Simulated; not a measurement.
# Run report: MoN2H2F2, molecular dynamics

The run: molecular dynamics of MoN2H2F2 (Mo(NH)2F2). Method and program: RKS revPBE/def2-SVP.

The geometry comes from this level: PBE-D4/def2-SVP. Figures and captions count atoms from 1; the log counts them from 0 in places.

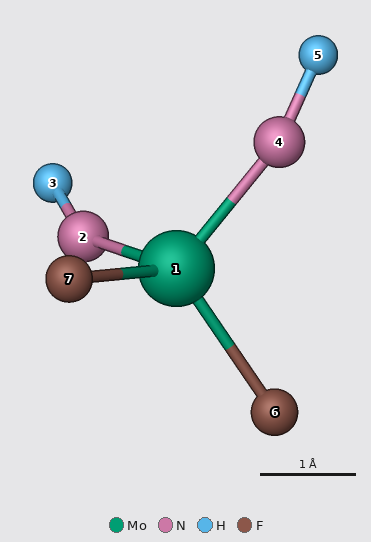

Fig. 1: The starting structure (ball-and-stick view, seen at a tilt; atoms are numbered from 1 in the order of the input). Sticks mark near contacts.

**The input**
```yaml
crystal:
  periodic: [false, false, false]
  atoms:
    - {symbol: Mo, position_ang: [-0.453920, 0.015648, -0.314834]}
    - {symbol: N, position_ang: [-0.426876, 0.012694, 1.418996]}
    - {symbol: H, position_ang: [0.025094, -0.003729, 2.341168]}
    - {symbol: N, position_ang: [1.178036, -0.038330, -0.898691]}
    - {symbol: H, position_ang: [2.199619, -0.073009, -0.798025]}
    - {symbol: F, position_ang: [-1.207672, 1.633648, -0.872426]}
    - {symbol: F, position_ang: [-1.314281, -1.546923, -0.876199]}
basis:
  gaussian: {orbitals: def2-SVP}
hamiltonian: {xc: {name: revPBE}}
md: {timestep: 1 fs, n_steps: 15, ensemble: nvt_langevin, temperature: 1500, initial_velocities: maxwell_boltzmann, friction: 0.01, seed: 759}
scf: {omitted_lower_state_checks: [starts]}
```

Hardware: 4 threads of Intel Xeon @ 2.50GHz, 63 GiB of memory available, shared host.

Run as:
```bash
dft run in.yaml --threads 4 --pin off --events-out ev --progress --plain --max-ram 3916MiB
```

**What the program printed**
```
Functional definition: revPBE
  name "revPBE"
  cite "Zhang & Yang, Phys. Rev. Lett. 80, 890 (1998) doi:10.1103/PhysRevLett.80.890"
  cite "Perdew, Burke & Ernzerhof, Phys. Rev. Lett. 77, 3865 (1996) doi:10.1103/PhysRevLett.77.3865"
  parameter kappa = 1.245
  parameter beta = 0.06672455060314922
  exchange = pbe_x(kappa = kappa, mu = beta*pi^2/3)
  correlation = pbe_c(beta = beta)
these checks for a lower state are left out or cut short: starts
1059 factors; their error is unknown
mean field evaluation 1: about -10276.9285 eV, gradient 1.1e2 eV
mean field evaluation 2: about -10012.9317 eV, gradient 2.8e2 eV
mean field evaluation 4: about -10297.0432 eV, gradient 2.9e1 eV
mean field evaluation 8: about -10298.4806 eV, gradient 6.4e-1 eV
mean field evaluation 16: about -10298.4305 eV, gradient 2.1e-3 eV
mean field -10298.43050468 eV, -378.4603405199 hartree, gradient 3.5e-5 eV, S^2 0.000000; 0 other end points of the search recorded, 0 dependent functions left out
the calculation of the forces begins
reference -10298.43059151 eV, -378.4603437109 hartree; 24, 24 occupied and 73, 73 virtual orbitals, 1059 factors
md step     0: t =     0.00 fs  T =  1285.7 K  F+E_penalty+E_count = -10298.43050468 eV  E_kin = 1.163340 eV  (32 SCF iters)
these checks for a lower state are left out or cut short: starts, cluster_reference, orbital_swaps, neighbouring_geometries, increment
1059 factors; their error is unknown
mean field -10298.37777837 eV, -378.4584028639 hartree, gradient 2.4e-5 eV, S^2 0.000000; 0 other end points of the search recorded, 0 dependent functions left out
[... from here on the field's lines of each further geometry are left out, up to the last ...]
md step     1: t =     1.00 fs  T =  1321.5 K  F+E_penalty+E_count = -10298.37777837 eV  E_kin = 1.195699 eV  (34 SCF iters)
md step     2: t =     2.00 fs  T =  1074.3 K  F+E_penalty+E_count = -10298.28575410 eV  E_kin = 0.972016 eV  (33 SCF iters)
md step     3: t =     3.00 fs  T =  1084.2 K  F+E_penalty+E_count = -10298.24358392 eV  E_kin = 0.980968 eV  (33 SCF iters)
md step     4: t =     4.00 fs  T =  1072.1 K  F+E_penalty+E_count = -10298.24441978 eV  E_kin = 0.970027 eV  (35 SCF iters)
md step     5: t =     5.00 fs  T =  1033.6 K  F+E_penalty+E_count = -10298.21394600 eV  E_kin = 0.935267 eV  (35 SCF iters)
md step     6: t =     6.00 fs  T =   936.0 K  F+E_penalty+E_count = -10298.10107000 eV  E_kin = 0.846945 eV  (34 SCF iters)
md step     7: t =     7.00 fs  T =   800.6 K  F+E_penalty+E_count = -10297.98685962 eV  E_kin = 0.724404 eV  (34 SCF iters)
md step     8: t =     8.00 fs  T =   715.7 K  F+E_penalty+E_count = -10297.96428335 eV  E_kin = 0.647590 eV  (34 SCF iters)
md step     9: t =     9.00 fs  T =   745.8 K  F+E_penalty+E_count = -10297.98454081 eV  E_kin = 0.674828 eV  (34 SCF iters)
md step    10: t =    10.00 fs  T =   774.1 K  F+E_penalty+E_count = -10297.96488798 eV  E_kin = 0.700414 eV  (33 SCF iters)
md step    11: t =    11.00 fs  T =   693.2 K  F+E_penalty+E_count = -10297.93201680 eV  E_kin = 0.627263 eV  (36 SCF iters)
md step    12: t =    12.00 fs  T =   614.9 K  F+E_penalty+E_count = -10297.93476500 eV  E_kin = 0.556418 eV  (34 SCF iters)
md step    13: t =    13.00 fs  T =   620.5 K  F+E_penalty+E_count = -10297.98503102 eV  E_kin = 0.561470 eV  (36 SCF iters)
md step    14: t =    14.00 fs  T =   634.2 K  F+E_penalty+E_count = -10298.05585160 eV  E_kin = 0.573808 eV  (36 SCF iters)
the calculation of the forces begins
reference -10298.07888102 eV, -378.4474185890 hartree; 24, 24 occupied and 73, 73 virtual orbitals, 1059 factors
these checks for a lower state are left out or cut short: starts
1059 factors; their error is unknown
mean field evaluation 128: about -10298.0788 eV, gradient 2.4e-5 eV
mean field -10298.07879388 eV, -378.4474153865 hartree, gradient 2.4e-5 eV, S^2 0.000000; 0 other end points of the search recorded, 0 dependent functions left out
the calculation of the forces begins
reference -10298.07888102 eV, -378.4474185890 hartree; 24, 24 occupied and 73, 73 virtual orbitals, 1059 factors
md step    15: t =    15.00 fs  T =   664.7 K  F+E_penalty+E_count = -10298.07879388 eV  E_kin = 0.601474 eV  (14 SCF iters)
```

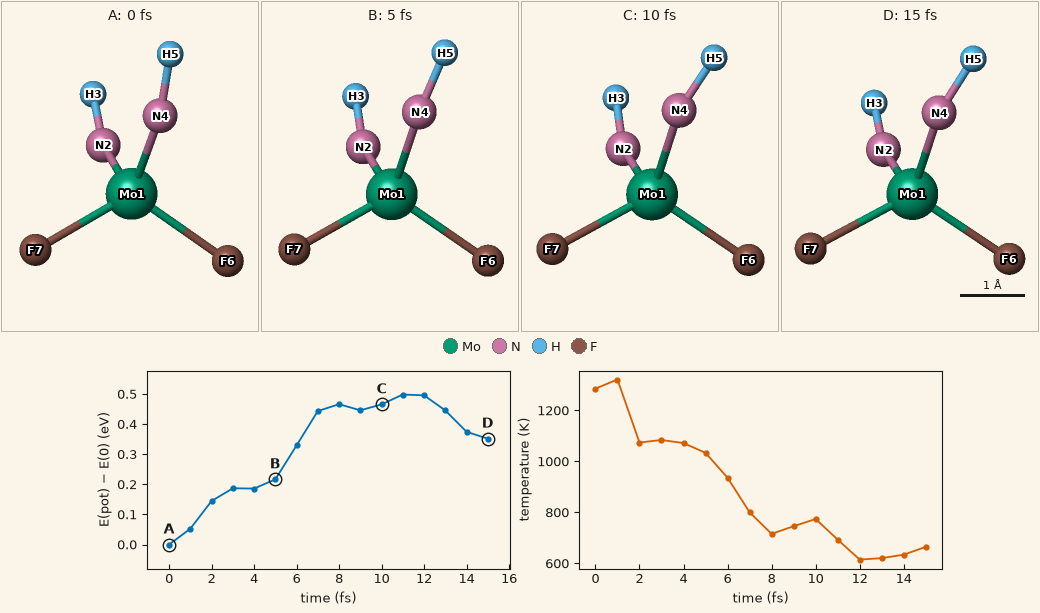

Fig. 2: Frames of the molecular dynamics (ball-and-stick, seen at an oblique angle) above the curves, on which the letters mark them. The trajectory kept here has 16 frames over 15 fs. The temperature starts at 1286 K, ranges from 615 to 1321 K and averages 683 K over the second half. The potential energy ends 0.352 eV above its first value. After an unweighted best fit of the last frame on the first, the root-mean-square displacement is 0.14 Å, and H5 has moved furthest (0.24 Å).

```
Total energy: -10298.07888102 eV, -378.4474185890 hartree
Atom 0 at    -0.469167     0.024138    -0.322252 Å, force     2.191942    -1.936249    -1.089168 eV/Å
Atom 1 at    -0.385900     0.151389     1.411269 Å, force    -0.480123    -0.042042    -1.695088 eV/Å
Atom 2 at     0.056504     0.214810     2.301045 Å, force     0.712886     0.083240     1.348553 eV/Å
Atom 3 at     1.188090    -0.199708    -1.082319 Å, force    -2.944130     1.028463     1.235904 eV/Å
Atom 4 at     2.166104     0.116898    -1.172333 Å, force    -0.019351    -0.293463     0.198950 eV/Å
Atom 5 at    -1.196087     1.662723    -0.865366 Å, force     0.006700    -0.055478    -0.171283 eV/Å
Atom 6 at    -1.411258    -1.623240    -0.671383 Å, force     0.532076     1.215529     0.172133 eV/Å
Dipole moment:     0.423947     0.181018     0.301699 e Å
Checks for a lower state left out: starts
```

**Trajectory as extended XYZ (Å, eV, eV/Å), 16 frames, from step=0 to step=15**
```
7
Properties=species:S:1:pos:R:3:forces:R:3 step=0 time_fs=0.0 energy=-10298.43051 temperature=1285.7
Mo   -0.4539    0.0156   -0.3148    0.0290  -0.0003   0.0202
N    -0.4269    0.0127    1.4190   -0.0143  -0.0001   0.2001
H     0.0251   -0.0037    2.3412    0.0148  -0.0004   0.0065
N     1.1780   -0.0383   -0.8987    0.1823  -0.0066  -0.0829
H     2.1996   -0.0730   -0.7980    0.0115  -0.0001   0.0110
F    -1.2077    1.6336   -0.8724   -0.1050   0.2011  -0.0772
F    -1.3143   -1.5469   -0.8762   -0.1183  -0.1935  -0.0777
7
Properties=species:S:1:pos:R:3:forces:R:3 step=1 time_fs=1.0 energy=-10298.37778 temperature=1321.5
Mo   -0.4561    0.0165   -0.3143    0.8586  -0.1458  -0.3824
N    -0.4229    0.0205    1.4171    0.7538   0.0181   1.7779
H     0.0582    0.0148    2.3781   -0.7541   0.0033  -1.5334
N     1.1907   -0.0547   -0.9180   -0.1670   0.1348   0.2367
H     2.2268   -0.0441   -0.8277   -0.5201  -0.0507  -0.0006
F    -1.2082    1.6378   -0.8727   -0.0773   0.1401  -0.0581
F    -1.3219   -1.5507   -0.8631   -0.0938  -0.0998  -0.0401
7
Properties=species:S:1:pos:R:3:forces:R:3 step=2 time_fs=2.0 energy=-10298.28575 temperature=1074.3
Mo   -0.4588    0.0175   -0.3140    1.6406  -0.3040  -0.6547
N    -0.4191    0.0299    1.4168    1.0889   0.0505   2.3757
H     0.0811    0.0332    2.3970   -1.0955  -0.0145  -2.1712
N     1.2037   -0.0708   -0.9357   -0.5293   0.3121   0.5091
H     2.2511   -0.0134   -0.8573   -0.9597  -0.1343   0.0088
F    -1.2084    1.6406   -0.8721   -0.0675   0.1163  -0.0563
F    -1.3291   -1.5537   -0.8502   -0.0774  -0.0262  -0.0113
7
Properties=species:S:1:pos:R:3:forces:R:3 step=3 time_fs=3.0 energy=-10298.24358 temperature=1084.2
Mo   -0.4612    0.0183   -0.3137    2.2726  -0.4660  -0.8734
N    -0.4150    0.0410    1.4167    1.0565   0.0737   2.2178
H     0.0902    0.0524    2.3891   -1.0605  -0.0307  -2.0456
N     1.2153   -0.0867   -0.9518   -0.9412   0.4983   0.7140
H     2.2672    0.0180   -0.8876   -1.1974  -0.2304   0.0405
F    -1.2075    1.6426   -0.8702   -0.0685   0.1156  -0.0674
F    -1.3363   -1.5561   -0.8375   -0.0614   0.0394   0.0141
7
Properties=species:S:1:pos:R:3:forces:R:3 step=4 time_fs=4.0 energy=-10298.24442 temperature=1072.1
Mo   -0.4631    0.0195   -0.3137    2.7680  -0.6782  -1.0457
N    -0.4113    0.0506    1.4167    0.6644   0.1020   1.3671
H     0.0841    0.0749    2.3598   -0.6589  -0.0447  -1.2328
N     1.2259   -0.1032   -0.9666   -1.5179   0.6657   0.8575
H     2.2724    0.0476   -0.9220   -1.1540  -0.3037   0.0970
F    -1.2059    1.6446   -0.8670   -0.0731   0.1279  -0.0844
F    -1.3439   -1.5589   -0.8245   -0.0285   0.1310   0.0413
7
Properties=species:S:1:pos:R:3:forces:R:3 step=5 time_fs=5.0 energy=-10298.21395 temperature=1033.6
Mo   -0.4645    0.0212   -0.3137    3.1355  -0.9350  -1.1764
N    -0.4085    0.0582    1.4172   -0.1458   0.0896  -0.2858
H     0.0665    0.0950    2.3180    0.1661  -0.0099   0.3637
N     1.2355   -0.1193   -0.9802   -2.2564   0.7791   0.9652
H     2.2680    0.0727   -0.9601   -0.8542  -0.3207   0.1608
F    -1.2053    1.6468   -0.8630   -0.0734   0.1371  -0.0997
F    -1.3516   -1.5628   -0.8110    0.0282   0.2599   0.0723
7
Properties=species:S:1:pos:R:3:forces:R:3 step=6 time_fs=6.0 energy=-10298.10107 temperature=936.0
Mo   -0.4660    0.0231   -0.3138    3.4034  -1.1735  -1.3276
N    -0.4063    0.0659    1.4169   -1.0541   0.0255  -2.0804
H     0.0509    0.1116    2.2822    1.0905   0.0763   2.1311
N     1.2437   -0.1337   -0.9931   -3.1724   0.7981   1.0706
H     2.2546    0.0942   -0.9995   -0.2991  -0.2528   0.2069
F    -1.2051    1.6496   -0.8603   -0.0654   0.1229  -0.1045
F    -1.3596   -1.5678   -0.7969    0.0972   0.4035   0.1038
7
Properties=species:S:1:pos:R:3:forces:R:3 step=7 time_fs=7.0 energy=-10297.98686 temperature=800.6
Mo   -0.4677    0.0249   -0.3140    3.6095  -1.3860  -1.5177
N    -0.4046    0.0739    1.4151   -1.4870  -0.0128  -2.8836
H     0.0442    0.1247    2.2668    1.5333   0.1346   2.9712
N     1.2503   -0.1460   -1.0054   -4.0950   0.7386   1.1852
H     2.2375    0.1137   -1.0385    0.3352  -0.1198   0.2198
F    -1.2042    1.6529   -0.8588   -0.0602   0.1060  -0.1058
F    -1.3673   -1.5734   -0.7823    0.1642   0.5395   0.1308
7
Properties=species:S:1:pos:R:3:forces:R:3 step=8 time_fs=8.0 energy=-10297.96428 temperature=715.7
Mo   -0.4699    0.0260   -0.3140    3.7369  -1.5450  -1.7375
N    -0.4038    0.0814    1.4122   -1.0954   0.0386  -2.0272
H     0.0509    0.1386    2.2764    1.1485   0.1005   2.2156
N     1.2537   -0.1566   -1.0171   -4.5518   0.7205   1.2838
H     2.2260    0.1314   -1.0755    0.5972  -0.0467   0.2179
F    -1.2039    1.6558   -0.8582   -0.0544   0.0826  -0.1031
F    -1.3746   -1.5792   -0.7682    0.2190   0.6495   0.1505
7
Properties=species:S:1:pos:R:3:forces:R:3 step=9 time_fs=9.0 energy=-10297.98454 temperature=745.8
Mo   -0.4717    0.0261   -0.3144    3.7448  -1.6690  -1.8899
N    -0.4031    0.0894    1.4093   -0.2220   0.1610  -0.2435
H     0.0685    0.1574    2.3059    0.2800  -0.0098   0.5169
N     1.2521   -0.1657   -1.0283   -4.3876   0.8217   1.3179
H     2.2213    0.1465   -1.1092    0.3678  -0.1131   0.2377
F    -1.2033    1.6576   -0.8586   -0.0512   0.0637  -0.1040
F    -1.3815   -1.5860   -0.7542    0.2682   0.7454   0.1649
7
Properties=species:S:1:pos:R:3:forces:R:3 step=10 time_fs=10.0 energy=-10297.96489 temperature=774.1
Mo   -0.4722    0.0259   -0.3158    3.6455  -1.7674  -1.8871
N    -0.4015    0.0990    1.4075    0.5071   0.2723   1.1757
H     0.0849    0.1761    2.3409   -0.4409  -0.1226  -0.9164
N     1.2464   -0.1736   -1.0398   -3.9887   0.9591   1.3053
H     2.2185    0.1547   -1.1356    0.0158  -0.2313   0.2702
F    -1.2015    1.6587   -0.8589   -0.0533   0.0618  -0.1181
F    -1.3885   -1.5922   -0.7394    0.3144   0.8282   0.1703
7
Properties=species:S:1:pos:R:3:forces:R:3 step=11 time_fs=11.0 energy=-10297.93202 temperature=693.2
Mo   -0.4719    0.0257   -0.3178    3.4919  -1.8615  -1.7867
N    -0.3989    0.1106    1.4061    0.8720   0.3186   1.8460
H     0.0926    0.1921    2.3652   -0.7920  -0.1829  -1.6606
N     1.2384   -0.1805   -1.0511   -3.5163   1.0978   1.2687
H     2.2175    0.1551   -1.1556   -0.3519  -0.3595   0.3066
F    -1.1996    1.6587   -0.8591   -0.0631   0.0828  -0.1457
F    -1.3953   -1.5979   -0.7247    0.3594   0.9047   0.1716
7
Properties=species:S:1:pos:R:3:forces:R:3 step=12 time_fs=12.0 energy=-10297.93476 temperature=614.9
Mo   -0.4718    0.0258   -0.3194    3.2779  -1.9568  -1.6519
N    -0.3962    0.1230    1.4057    0.9315   0.2960   1.8721
H     0.0905    0.2030    2.3721   -0.8280  -0.1820  -1.7842
N     1.2284   -0.1865   -1.0607   -3.1025   1.2042   1.2327
H     2.2139    0.1532   -1.1691   -0.6191  -0.4576   0.3294
F    -1.1985    1.6585   -0.8590   -0.0702   0.1021  -0.1747
F    -1.4013   -1.6043   -0.7108    0.4104   0.9941   0.1766
7
Properties=species:S:1:pos:R:3:forces:R:3 step=13 time_fs=13.0 energy=-10297.98503 temperature=620.5
Mo   -0.4713    0.0258   -0.3206    2.9914  -2.0181  -1.4969
N    -0.3935    0.1341    1.4067    0.7489   0.2253   1.3240
H     0.0820    0.2094    2.3612   -0.6084  -0.1343  -1.3612
N     1.2168   -0.1920   -1.0695   -2.8873   1.2303   1.2268
H     2.2037    0.1469   -1.1758   -0.6444  -0.4767   0.3160
F    -1.1976    1.6592   -0.8598   -0.0609   0.0867  -0.1895
F    -1.4057   -1.6112   -0.6972    0.4607   1.0867   0.1808
7
Properties=species:S:1:pos:R:3:forces:R:3 step=14 time_fs=14.0 energy=-10298.05585 temperature=634.2
Mo   -0.4705    0.0254   -0.3215    2.6373  -2.0148  -1.3059
N    -0.3903    0.1435    1.4088    0.2193   0.1023  -0.0082
H     0.0684    0.2130    2.3316   -0.0338  -0.0345  -0.1836
N     1.2035   -0.1963   -1.0765   -2.9411   1.1407   1.2441
H     2.1852    0.1336   -1.1770   -0.3471  -0.3881   0.2613
F    -1.1966    1.6608   -0.8624   -0.0350   0.0328  -0.1869
F    -1.4086   -1.6175   -0.6843    0.5004   1.1617   0.1791
7
Properties=species:S:1:pos:R:3:forces:R:3 step=15 time_fs=15.0 energy=-10298.07879 temperature=664.7
Mo   -0.4692    0.0241   -0.3223    2.1919  -1.9362  -1.0892
N    -0.3859    0.1514    1.4113   -0.4801  -0.0420  -1.6951
H     0.0565    0.2148    2.3010    0.7129   0.0832   1.3486
N     1.1881   -0.1997   -1.0823   -2.9441   1.0285   1.2359
H     2.1661    0.1169   -1.1723   -0.0194  -0.2935   0.1989
F    -1.1961    1.6627   -0.8654    0.0067  -0.0555  -0.1713
F    -1.4113   -1.6232   -0.6714    0.5321   1.2155   0.1721
```

**Key numbers**

| quantity | value |
| --- | --- |
| outcome | finished |
| mean temperature over the second half | 683 K |
| trajectory | 15 steps, 15 fs |
| ensemble | nvt_langevin |
| temperature in the input | 1500 K |
| time step | 1 fs |
| potential energy (last step) | −10298.0789 eV |
| SCF solution under orbital rotations (last step) | stable |
| largest force (length of the vector) (last step) | 3.355 eV/Å |
| dipole moment (last step) | 2.65 D |
| wall time | 15 s (CPU time 51 s) |
| peak memory | 0.16 GiB |

**Notes**

So short a trajectory is not equilibrated. The logged temperature at the start can lie below the typed one, since it is counted over all degrees of freedom. The mean temperature stays far from the 1500 K of the thermostat over the second half: the run isn't equilibrated.
